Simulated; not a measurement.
# ZnO (P6_3mc): C_Zn, q = +1

Wanted: the geometry of C_Zn at charge +1 in ZnO (P6_3mc), and the states that it brings. We take a cell of 72 host atoms with 1 Zn taken out and 1 C put in.

Calculated with an electronic-structure code; plane-wave PAW DFT, r2SCAN; relaxation and single points of a defect supercell at fixed charge in a uniform background.

## 1. The structure

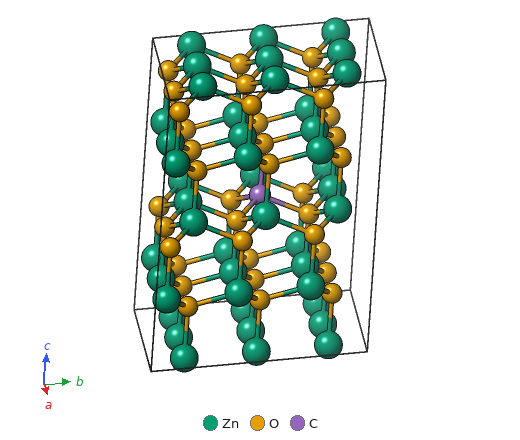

Start, viewed slightly off an axis; zinc teal, oxygen orange, carbon purple. Some periodic images of atoms are drawn too.

The cell holds 72 atoms: 35 Zn, 36 O and 1 C. Its edges and angles: a = 9.705 Å, b = 9.705 Å, c = 10.424 Å, α = 90.0°, β = 90.0°, γ = 120.0°. It derives from ZnO (space group P6_3mc). Nearest the centre at fractional (0.444, 0.556, 0.500): C38 at 0.00 Å, O11 at 1.97 Å, O43 at 1.97 Å, O35 at 1.97 Å, O40 at 1.98 Å, Zn9 at 3.21 Å, Zn41 at 3.21 Å, Zn13 at 3.21 Å. The cell carries charge +1.

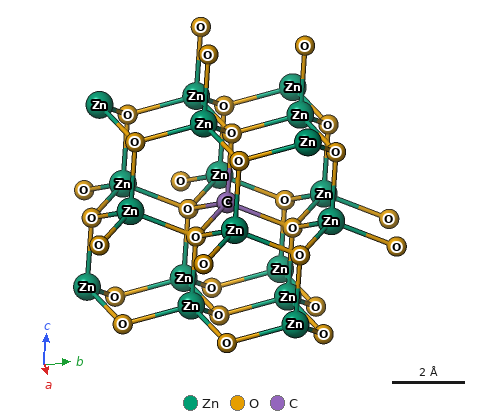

The atoms within 5 Å of the centre.

As a file:

```xyz
72
Lattice="9.7047 0.0000 0.0000 -4.8523 8.4045 0.0000 0.0000 0.0000 10.4244" Properties=species:S:1:pos:R:3 pbc="T T T"
Zn    1.6174    0.9338    2.6083
Zn    0.0000    1.8677    0.0022
O     1.6174    0.9338    4.5862
O     0.0000    1.8677    1.9801
Zn    1.6174    0.9338    7.8205
Zn    0.0000    1.8677    5.2144
O     1.6174    0.9338    9.7984
O     0.0000    1.8677    7.1923
Zn    0.0000    3.7353    2.6083
Zn   -1.6174    4.6692    0.0022
O     0.0000    3.7353    4.5862
O    -1.6174    4.6692    1.9801
Zn    0.0000    3.7353    7.8205
Zn   -1.6174    4.6692    5.2144
O     0.0000    3.7353    9.7984
O    -1.6174    4.6692    7.1923
Zn   -1.6174    6.5368    2.6083
Zn   -3.2349    7.4707    0.0022
O    -1.6174    6.5368    4.5862
O    -3.2349    7.4707    1.9801
Zn   -1.6174    6.5368    7.8205
Zn   -3.2349    7.4707    5.2144
O    -1.6174    6.5368    9.7984
O    -3.2349    7.4707    7.1923
Zn    4.8523    0.9338    2.6083
Zn    3.2349    1.8677    0.0022
O     4.8523    0.9338    4.5862
O     3.2349    1.8677    1.9801
Zn    4.8523    0.9338    7.8205
Zn    3.2349    1.8677    5.2144
O     4.8523    0.9338    9.7984
O     3.2349    1.8677    7.1923
Zn    3.2349    3.7353    2.6083
Zn    1.6174    4.6692    0.0022
O     3.2349    3.7353    4.5862
O     1.6174    4.6692    1.9801
Zn    3.2349    3.7353    7.8205
C     1.6174    4.6692    5.2144
O     3.2349    3.7353    9.7984
O     1.6174    4.6692    7.1923
Zn    1.6174    6.5368    2.6083
Zn    0.0000    7.4707    0.0022
O     1.6174    6.5368    4.5862
O     0.0000    7.4707    1.9801
Zn    1.6174    6.5368    7.8205
Zn    0.0000    7.4707    5.2144
O     1.6174    6.5368    9.7984
O     0.0000    7.4707    7.1923
Zn    8.0872    0.9338    2.6083
Zn    6.4698    1.8677    0.0022
O     8.0872    0.9338    4.5862
O     6.4698    1.8677    1.9801
Zn    8.0872    0.9338    7.8205
Zn    6.4698    1.8677    5.2144
O     8.0872    0.9338    9.7984
O     6.4698    1.8677    7.1923
Zn    6.4698    3.7353    2.6083
Zn    4.8523    4.6692    0.0022
O     6.4698    3.7353    4.5862
O     4.8523    4.6692    1.9801
Zn    6.4698    3.7353    7.8205
Zn    4.8523    4.6692    5.2144
O     6.4698    3.7353    9.7984
O     4.8523    4.6692    7.1923
Zn    4.8523    6.5368    2.6083
Zn    3.2349    7.4707    0.0022
O     4.8523    6.5368    4.5862
O     3.2349    7.4707    1.9801
Zn    4.8523    6.5368    7.8205
Zn    3.2349    7.4707    5.2144
O     4.8523    6.5368    9.7984
O     3.2349    7.4707    7.1923
```

The host's dielectric constants go in as inputs: (5.30, 5.30, 5.34) for the electrons alone, (10.07, 10.07, 10.93) with the ions, from a response run on this crystal (DFPT, PBEsol) at that run's own cell.

The cell's shortest repeat is 9.7 Å.

The total moment is held at 1 μB.

## 2. Geometry, r2SCAN

Random displacements of about 0.05 Å break the site symmetry at the start, so that the relaxation can reach a distorted minimum if there is one. Forces are taken at one point at (¼, ¼, ¼). The cell holds 1 electron fewer than the neutral one, with a uniform background that keeps it neutral on the whole. The electron count is odd, so at least one spin is unpaired; this run locks the moment at 1 μB.

Input file qp1_M1.relax/input.yaml:

```yaml
crystal:
  lattice:
    - [3.23489549, 0.0, 0.0]
    - [-1.61744775, 2.80150168, 0.0]
    - [0.0, 0.0, 5.2122085]
  atoms:
    - { symbol: Zn, position: [0.66666667, 0.33333333, 0.50041752] }
    - { symbol: Zn, position: [0.33333333, 0.66666667, 0.00041752] }
    - { symbol: O, position: [0.66666667, 0.33333333, 0.87989248] }
    - { symbol: O, position: [0.33333333, 0.66666667, 0.37989248] }
  supercell: [3, 3, 2]
  defects: [{ substitution: { at: 37, symbol: C } }]
total_charge: 1
basis:
  ecutwfc: 500
  xc_grid: 2
hamiltonian:
  xc: r2scan
  pseudopotentials: { kind: paw, paw: { folder: soft_1 } }
kpoints:
  mp_grid: { grid: [1, 1, 1], shift: [0.25, 0.25, 0.25] }
magnetization:
  spin_polarized: true
  initial_magnetization: 1
  spin_locking: { lock_magnetization: hard }
scf:
  occupations: { method: fixed }
  max_iter: 80
output:
  forces: true
  charged_corrections: { epsilon: [5.3, 5.3, 5.34], static_epsilon: [10.07, 10.07, 10.93] }
relax:
  f_tol: 0.02
  max_steps: 80
  random_displacement: { amplitude: 0.05, seed: 2533 }
checkpoint:
  write: "../qp1_M1.relax.run"
  compress: false
  write_wavefunctions: true
  write_every: 100000
```

The run is started by

```console
dft run input.yaml --threads 4 --pin off --max-ram 15073MiB --backend cpu --events-out ev --progress --plain --runs-dir out
```

Numbers of over 12 decimals in the logs are rounded to 6 here.

Log:

```text
[... repeated set-up lines and file paths are left out, and long positions are rounded to six places ...]
Warning: This run holds its total moment fixed (magnetization.spin_locking.lock_magnetization: hard) and mixes its density by anderson or broyden (scf.mixing.algorithm, typed or taken by auto). [...]
Engine: dft, aarch64-unknown-linux-gnu
Pseudopotentials: kind: paw
Pseudopotential: Zn, paw, valence charge 12, recommended cutoff 500 eV (meta_gga), soft_1/Zn.paw
Pseudopotential: O, paw, valence charge 6, recommended cutoff 500 eV (meta_gga), soft_1/O.paw
Pseudopotential: C, paw, valence charge 4, recommended cutoff 500 eV (meta_gga), soft_1/C.paw
Functional definition: r2SCAN
  parameter k0 = 0.174
  parameter k1 = 0.065
  parameter a1 = 4.9479
  exchange = r2scan_x(k0 = k0, k1 = k1, a1 = a1)
  correlation = r2scan_c
Crystal: 72 atoms, lattice volume = 850.248 Å³
Basis set: ecut = 500 eV, 21561 PW (Γ), exchange–correlation on 144×144×160 points (8 copies of the dense FFT grid, shifted against one another)
Bands: 392, of which v1, the nominal top of the filled ones, is band 320 counted from 1 (319 counted from 0)
Symmetry: 1 space group operations
k-points: 1
Non-local potential: Zn, projectors of the file, l = 0: 2, l = 1: 2, l = 2: 3, l = 3: 1
Non-local potential: O, projectors of the file, l = 0: 2, l = 1: 2, l = 2: 1
Non-local potential: C, projectors of the file, l = 0: 2, l = 1: 2, l = 2: 1
PAW form: soft (Blöchl's): semilocal exchange-correlation on the pseudo side does not see the compensation charge
PAW frozen core: Zn, regenerated for the run's functional (the file was generated under x = pbe(κ = 0.804, μ = 0.219515), c = pbe(β = 0.066725))
PAW frozen core: O, regenerated for the run's functional (the file was generated under x = pbe(κ = 0.804, μ = 0.219515), c = pbe(β = 0.066725))
PAW frozen core: C, regenerated for the run's functional (the file was generated under x = pbe(κ = 0.804, μ = 0.219515), c = pbe(β = 0.066725))
PAW one-centre angular grid: Zn, 590 points (default); XC on 160 Gauss nodes
PAW one-centre angular grid: O, 302 points (default); XC on 160 Gauss nodes
PAW one-centre angular grid: C, 302 points (default); XC on 219 of its mesh's 2255 points in the sphere
Initial density: superposition of atomic densities (chi_scale 0.1, normalization cell, long waves kept (reshape's long-wave potential 0.43 eV rms))
Starting moments: Σ|m| = 1 μB on 72 of 72 sites
Initial wavefunctions: pseudopotential atomic-orbital guess
Functional: x = r2scan, c = r2scan; τ floored in thin density (d = 2e-4 eV/Å³)
SCF iter   1: F=—  HF=-137168.317851 eV  |F-HF|=—  |Δ(HF+E_count)|=         —  Δρ=6.88e-2 (↑6.57e-2 ↓6.88e-2)  dr2=1.03e2  dr2_τ=4.90e-1  dr2_m=4.76e-2  M=1.000 μB ∫|m|=1.001 μB  β_m=1.20  ethr=3.10e-3  ⟨swp⟩=4.0  Hψ=2862  notcnv=0  defer=138
preconditioner: auto → Resta (q_TF=auto, 2.601 Å⁻¹)  ε∞=5.6  [insulator: Δε(μ)=0.495 eV  Ē_g=14.940 eV  n_scr=242 (ndim 8)  ℏωp=32.2 eV  f_vac=0.000  ε∞_Penn≈5.6]
spin=Collinear: Resta preconditioning applied to the charge; magnetization (m = ρ↑ − ρ↓) channel mixes plain (no charge-response kernel on spin).
SCF iter   2: F=—  HF=-137146.930939 eV  |F-HF|=—  |Δ(HF+E_count)|=    2.14e1  Δρ=3.55e-2 (↑3.53e-2 ↓3.55e-2)  dr2=3.16e1  dr2_τ=1.06e-1  dr2_m=6.26e-2  M=1.000 μB ∫|m|=1.108 μB  β_m=1.20  ethr=3.10e-3  ⟨swp⟩=2.0  Hψ=1429  notcnv=0  defer=137  κ⁻¹=1.0e0(r=1)
SCF iter   3: F=—  HF=-137141.794156 eV  |F-HF|=—  |Δ(HF+E_count)|=    5.14e0  Δρ=1.02e-2 (↑1.02e-2 ↓9.71e-3)  dr2=3.54e0  dr2_τ=2.85e-2  dr2_m=5.50e-2  M=1.000 μB ∫|m|=1.331 μB  β_m=1.20  ethr=3.10e-3  ⟨swp⟩=2.5  Hψ=1441  notcnv=0  defer=138  κ⁻¹=3.2e-2(r=2)
SCF iter   4: F=—  HF=-137141.292218 eV  |F-HF|=—  |Δ(HF+E_count)|=   5.02e-1  Δρ=6.61e-3 (↑6.37e-3 ↓6.61e-3)  dr2=1.37e0  dr2_τ=1.06e-2  dr2_m=2.72e-3  M=1.000 μB ∫|m|=1.214 μB  β_m=1.20  ethr=5.55e-4  ⟨swp⟩=2.0  Hψ=1462  notcnv=0  defer=141  κ⁻¹=9.4e-3(r=3)
SCF iter   5: F=—  HF=-137141.654500 eV  |F-HF|=—  |Δ(HF+E_count)|=   3.62e-1  Δρ=3.78e-3 (↑3.78e-3 ↓3.76e-3)  dr2=2.68e-1  dr2_τ=3.09e-3  dr2_m=1.77e-3  M=1.000 μB ∫|m|=1.224 μB  β_m=1.20  ethr=2.15e-4  ⟨swp⟩=3.0  Hψ=1465  notcnv=0  defer=140  κ⁻¹=1.9e-3(r=4)
SCF iter   6: F=—  HF=-137141.789324 eV  |F-HF|=—  |Δ(HF+E_count)|=   1.35e-1  Δρ=2.52e-3 (↑2.52e-3 ↓2.42e-3)  dr2=1.01e-1  dr2_τ=6.18e-4  dr2_m=1.27e-3  M=1.000 μB ∫|m|=1.261 μB  β_m=1.20  ethr=4.20e-5  ⟨swp⟩=3.0  Hψ=1294  notcnv=0  defer=141  κ⁻¹=6.7e-4(r=5)
SCF iter   7: F=—  HF=-137141.774312 eV  |F-HF|=—  |Δ(HF+E_count)|=   1.50e-2  Δρ=1.76e-3 (↑1.72e-3 ↓1.76e-3)  dr2=5.74e-2  dr2_τ=2.90e-4  dr2_m=1.70e-4  M=1.000 μB ∫|m|=1.263 μB  β_m=1.20  ethr=1.59e-5  ⟨swp⟩=2.0  Hψ=935  notcnv=0  defer=141  κ⁻¹=7.9e-5(r=6)
SCF iter   8: F=—  HF=-137141.739569 eV  |F-HF|=—  |Δ(HF+E_count)|=   3.47e-2  Δρ=3.92e-4 (↑3.92e-4 ↓3.76e-4)  dr2=3.38e-3  dr2_τ=3.54e-5  dr2_m=1.37e-4  M=1.000 μB ∫|m|=1.264 μB  β_m=1.20  ethr=8.99e-6  ⟨swp⟩=2.5  Hψ=1221  notcnv=0  defer=141  κ⁻¹=2.0e-5(r=7)
SCF iter   9: F=—  HF=-137141.743337 eV  |F-HF|=—  |Δ(HF+E_count)|=   3.77e-3  Δρ=4.11e-4 (↑4.11e-4 ↓4.10e-4)  dr2=2.07e-3  dr2_τ=1.32e-5  dr2_m=3.32e-5  M=1.000 μB ∫|m|=1.268 μB  β_m=1.20  ethr=5.29e-7  ⟨swp⟩=2.0  Hψ=1427  notcnv=0  defer=141  κ⁻¹=9.8e-6(r=8)
SCF iter  10: F=—  HF=-137141.746054 eV  |F-HF|=—  |Δ(HF+E_count)|=   2.72e-3  Δρ=2.55e-4 (↑2.52e-4 ↓2.55e-4)  dr2=8.17e-4  dr2_τ=4.36e-6  dr2_m=5.57e-6  M=1.000 μB ∫|m|=1.269 μB  β_m=1.20  ethr=3.25e-7  ⟨swp⟩=2.0  Hψ=1133  notcnv=0  defer=141  κ⁻¹=3.7e-6(r=8)
SCF iter  11: F=—  HF=-137141.747165 eV  |F-HF|=—  |Δ(HF+E_count)|=   1.11e-3  Δρ=9.27e-5 (↑9.15e-5 ↓9.27e-5)  dr2=1.48e-4  dr2_τ=1.85e-6  dr2_m=1.18e-6  M=1.000 μB ∫|m|=1.268 μB  β_m=1.20  ethr=1.28e-7  ⟨swp⟩=2.0  Hψ=1124  notcnv=0  defer=141  κ⁻¹=1.6e-5(r=8)
SCF iter  12: F=—  HF=-137141.747230 eV  |F-HF|=—  |Δ(HF+E_count)|=   6.46e-5  Δρ=3.76e-5 (↑3.76e-5 ↓3.65e-5)  dr2=2.24e-5  dr2_τ=3.11e-7  dr2_m=8.80e-8  M=1.000 μB ∫|m|=1.267 μB  β_m=1.20  ethr=2.32e-8  ⟨swp⟩=2.0  Hψ=1286  notcnv=0  defer=141  κ⁻¹=5.4e-6(r=8)
SCF iter  13: F=—  HF=-137141.747253 eV  |F-HF|=—  |Δ(HF+E_count)|=   2.27e-5  Δρ=2.04e-5 (↑2.01e-5 ↓2.04e-5)  dr2=5.14e-6  dr2_τ=5.88e-8  dr2_m=4.57e-8  M=1.000 μB ∫|m|=1.267 μB  β_m=1.20  ethr=1.56e-9  ⟨swp⟩=3.0  Hψ=2070  notcnv=0  κ⁻¹=1.4e-5(r=8)
SCF iter  14: F=-137141.747275 eV  HF=-137141.747274 eV  |F-HF|=1.73e-6  |Δ(HF+E_count)|=   2.13e-5  Δρ=8.18e-6 (↑7.83e-6 ↓8.18e-6)  dr2=7.62e-7  dr2_τ=1.50e-8  dr2_m=8.22e-9  M=1.000 μB ∫|m|=1.267 μB  ethr=8.04e-10  ⟨swp⟩=3.0  Hψ=2069  notcnv=0
SCF 1 converged in 14 iterations: F = -137141.747275 eV  dr2 = 7.62e-7
[...]
SCF iter   3: F=—  HF=-137147.333537 eV  |F-HF|=—  |Δ(HF+E_count)|=   2.57e-5  Δρ=6.37e-5 (↑6.21e-5 ↓6.37e-5)  dr2=6.41e-5  dr2_τ=4.41e-7  dr2_m=3.31e-8  M=1.000 μB ∫|m|=1.049 μB  β_m=1.20  ethr=2.86e-8  ⟨swp⟩=2.0  Hψ=934  notcnv=0  defer=134  κ⁻¹=5.9e-2(r=2)
SCF iter   4: F=—  HF=-137147.334220 eV  |F-HF|=—  |Δ(HF+E_count)|=   6.83e-4  Δρ=1.13e-5 (↑1.13e-5 ↓1.07e-5)  dr2=3.51e-6  dr2_τ=3.86e-8  dr2_m=2.71e-8  M=1.000 μB ∫|m|=1.049 μB  β_m=1.20  ethr=1.00e-8  ⟨swp⟩=2.0  Hψ=1259  notcnv=0  defer=134  κ⁻¹=3.3e-3(r=3)
SCF iter   5: F=—  HF=-137147.334220 eV  |F-HF|=—  |Δ(HF+E_count)|=   6.18e-7  Δρ=5.81e-6 (↑5.81e-6 ↓5.68e-6)  dr2=1.38e-6  dr2_τ=1.04e-8  dr2_m=7.01e-9  M=1.000 μB ∫|m|=1.049 μB  β_m=1.20  ethr=5.49e-10  ⟨swp⟩=2.0  Hψ=1245  notcnv=0  defer=134  κ⁻¹=1.0e-3(r=4)
SCF iter   6: F=—  HF=-137147.334221 eV  |F-HF|=—  |Δ(HF+E_count)|=   2.37e-7  Δρ=3.51e-6 (↑3.40e-6 ↓3.51e-6)  dr2=6.24e-7  dr2_τ=3.11e-9  dr2_m=1.42e-9  M=1.000 μB ∫|m|=1.049 μB  β_m=1.20  ethr=2.17e-10  ⟨swp⟩=2.0  Hψ=1010  notcnv=0  defer=134  κ⁻¹=1.6e-4(r=5)
SCF iter   7: F=—  HF=-137147.334221 eV  |F-HF|=—  |Δ(HF+E_count)|=   2.24e-9  Δρ=1.29e-6 (↑1.21e-6 ↓1.29e-6)  dr2=6.71e-8  dr2_τ=5.19e-10  dr2_m=1.22e-9  M=1.000 μB ∫|m|=1.049 μB  β_m=1.20  ethr=1.56e-11  ⟨swp⟩=3.0  Hψ=2655  notcnv=0  κ⁻¹=4.6e-5(r=6)
SCF iter   8: F=-137147.334221 eV  HF=-137147.334221 eV  |F-HF|=1.08e-8  |Δ(HF+E_count)|=   4.66e-9  Δρ=9.09e-7 (↑9.09e-7 ↓8.98e-7)  dr2=1.89e-8  dr2_τ=1.69e-10  dr2_m=1.15e-10  M=1.000 μB ∫|m|=1.049 μB  ethr=1.05e-11  ⟨swp⟩=3.0  Hψ=2005  notcnv=0
SCF 12 converged in 8 iterations: F = -137147.334221 eV  dr2 = 1.89e-8
relax step  12: F+E_penalty+E_count = -137147.33422054 eV  Δ(F+E_penalty+E_count) = -2.361e-4 eV  max|allowed force component| = 1.205e-2 eV/Å  Δτ_max = 0.0032 Å  (8 SCF iters, accepted)
NSCF: frozen V_eff on 1 k-points
the band table was solved once a step of the walk had ended and its energy, with any forces and stress, was formed, with the checks that follow a solve (3179 applications of the Hamiltonian). They found nothing against the state; [...]
iter 1 solved again at ethr=3.00e-12 eV; its pass at ethr=3.10e-3 eV (dr2=1.91e-8 eV) is discarded
SCF iter   1: F=—  HF=-137147.334221 eV  |F-HF|=—  |Δ(HF+E_count)|=         —  Δρ=9.08e-7 (↑9.08e-7 ↓8.97e-7)  dr2=1.89e-8  dr2_τ=1.68e-10  dr2_m=1.16e-10  M=1.000 μB ∫|m|=1.049 μB  β_m=1.20  ethr=3.00e-12  ⟨swp⟩=3.0  Hψ=2814  notcnv=0
SCF iter   2: F=-137147.334221 eV  HF=-137147.334221 eV  |F-HF|=6.23e-9  |Δ(HF+E_count)|=   8.64e-9  Δρ=6.43e-7 (↑6.39e-7 ↓6.43e-7)  dr2=1.03e-8  dr2_τ=8.16e-11  dr2_m=4.17e-12  M=1.000 μB ∫|m|=1.049 μB  ethr=2.95e-12  ⟨swp⟩=3.0  Hψ=1439  notcnv=0
SCF 13 converged in 2 iterations: F = -137147.334221 eV  dr2 = 1.03e-8
NSCF: frozen V_eff on 1 k-points
the band table was solved once a step of the walk had ended and its energy, with any forces and stress, was formed, with the checks that follow a solve (2242 applications of the Hamiltonian). They found nothing against the state; [...]
SCF converged after 2 iterations
Stability not checked: this state was not tested for a lower state beside it, because the mixer in use, unlike msr1, does not test its closes by its own steps (another_mixer; see scf.mixing.algorithm and scf.lower_state_search)
Magnetization: 1.0000 μB (320.0000 up, 319.0000 down)
Absolute magnetization: 1.0660 μB (∫|ρ↑−ρ↓|, with the PAW one-centre terms)
Spin contamination: 0.0003 ħ² per cell (⟨S²⟩ above its minimum at these occupations)
Per-site moments (μB) at R_I (Å): [(0.00143209, 0.808061), (0.00176915, 0.813316), (0.010792, 0.799937), [... 69 left out ...]
Free energy (F): -137147.334221 eV
Harris-Foulkes:  -137147.334221 eV  (|F-HF|=6.23e-9)
Internal energy: -137147.334221 eV  (E = F + TS)
E sigma→0 (E₀):  -137147.334221 eV
Fermi energy:    9.175224 (↑ 9.175224, ↓ 6.600650) eV
--- Per-component energies (eV) ---
  E_band       = 713.109050
  E_kinetic    = 11251.650780
  E_local      = -78499.159348  (includes V_loc(G=0)·N_el)
  E_nonlocal   = 30987.639266
  E_hartree    = 29571.016816
  E_xc         = -5006.210420
  E_vxc        = -5477.703641  (∫ρ·V_xc dr)
  E_paw        = -73176.820925  (= ΣΔE_a)
  E_vpaw       = -17014.703898  (= ΣTr[D̂ρ^β])
  E_aug_tail   = 0.011747  (compensation charges beyond the density's cutoff)
  E_vtau       = 323.339531  (kinetic-family band-sum trace: ∫τ·v_τ [+ j·A + Jᵃ·Aᵃ] dr)
  E_ewald      = -52267.895892
  E_core_change = -7.566245  (= ΣΔE_core)
  E_smearing   = -0.000000  (= −TS)
  E_closure    = -0.000000  (closes the sum)
  E_deformation_potential = 13.996388  (in the stress; not in F)
  Σ components = -137147.334221   (vs F -137147.334221, Δ=0.00e0)
--- Forces (eV/Å), atoms counted from 1 ---
  atom   1  Zn     0.00302148    -0.00249752     0.00165869
  atom   2  Zn    -0.00071350    -0.00073507     0.00192018
  [... 6 atoms left out ...]
  atom   9  Zn    -0.00227091    -0.00434644     0.00150666
  [... 1 atom left out ...]
  atom  11  O      0.01207510     0.00826596     0.00047220
  [... 1 atom left out ...]
  atom  13  Zn    -0.00121138    -0.00084222     0.00144223
  [... 19 atoms left out ...]
  atom  33  Zn     0.00437943     0.00021572     0.00083372
  [... 1 atom left out ...]
  atom  35  O     -0.00747250     0.00236752     0.00537052
  [... 2 atoms left out ...]
  atom  38  C     -0.00563186    -0.00532211    -0.00294207
  [... 1 atom left out ...]
  atom  40  O      0.00426332    -0.00272740    -0.00530120
  atom  41  Zn     0.00005197     0.00585257     0.00280873
  [... 1 atom left out ...]
  atom  43  O      0.00070211    -0.00948647    -0.00283851
  [... 1 atom left out ...]
  atom  45  Zn     0.00058327     0.00006061     0.00285946
  [... 27 atoms left out ...]
  max |Σ_I F_I| component: 3.71e-3 eV/Å
--- Charged-cell corrections in eV (Makov–Payne, q = +1.000 e, ε = [10.070, 10.070, 10.930]) ---
  F (periodic)     = -137147.334221  (uncorrected; the corrections below are reported, never added to it)
  E_corr1          = +0.209311  (monopole, q²α_M/2ε̄L, of the cell on which ε is isotropic)
  F Makov-Payne    = -137147.124909  (F + E_corr1; no measured alignment; for a localised charge, not one spread in a band: unchecked)
  no potential alignment in this run, which stands beside a crystal: run the host's input off dft write-host-input, and read the two finished runs by dft place-levels (neither reads a slab, a wire or a sheet, whose cell leaves a vacuum)
--- Band table (eV) ---
  k-point 0 ↑: bands = ["-16.2290", "-12.9584", "-12.9435", "-12.9127", [... 384 left out ...] "17.4737", "17.5523", "17.6089", "17.6734"]
  k-point 0 ↓: bands = ["-16.2106", "-12.9356", "-12.9228", "-12.8895", [... 384 left out ...] "17.5055", "17.5860", "17.6424", "17.7044"]
--- Relaxed structure (12 steps of the walk, 11 accepted, 0 SCFs on fresh bases) ---
  F+E_penalty+E_count = -137147.33422054 eV   max|allowed force component| = 1.205e-2 eV/Å
  atoms:
    - { symbol: Zn, position: [0.221900, 0.110644, 0.246964] }
    - { symbol: Zn, position: [0.111867, 0.224966, 0.000800] }
    [... 6 atoms left out ...]
    - { symbol: Zn, position: [0.229143, 0.447817, 0.251950] }
    [... 1 atom left out ...]
    - { symbol: O, position: [0.283526, 0.475089, 0.456178] }
    [... 1 atom left out ...]
    - { symbol: Zn, position: [0.220637, 0.443505, 0.742311] }
    [... 19 atoms left out ...]
    - { symbol: Zn, position: [0.551724, 0.447643, 0.252475] }
    [... 1 atom left out ...]
    - { symbol: O, position: [0.524957, 0.474723, 0.456213] }
    [... 2 atoms left out ...]
    - { symbol: C, position: [0.443858, 0.555518, 0.501000] }
    [... 1 atom left out ...]
    - { symbol: O, position: [0.444103, 0.555612, 0.639689] }
    - { symbol: Zn, position: [0.551906, 0.770571, 0.252123] }
    [... 1 atom left out ...]
    - { symbol: O, position: [0.524471, 0.716278, 0.456259] }
    [... 1 atom left out ...]
    - { symbol: Zn, position: [0.556191, 0.779058, 0.742603] }
    [... 27 atoms left out ...]
```

Wall time 16 min (4 threads of Arm Neoverse V1, shared host); peak memory 5 GiB; 63 min of CPU time.

(Part 1 of 2 ends here.)

[Logs are printed without paths, hosts, clocks, repeated set-up lines and the standing remarks that a program may print on its own settings, such as how far it seeks lower states.]

[Hosts, paths, dates, database ids (printed as entryN), source tags and the programs' standing remarks are cut or masked in the printed files.]

[A defect's name tells the site on which it was built; relaxed atoms can leave that site.]

[For some hosts the program warned that the k-mesh of the response run may be too coarse for force constants and the static dielectric constant; such warnings are not shown here.]
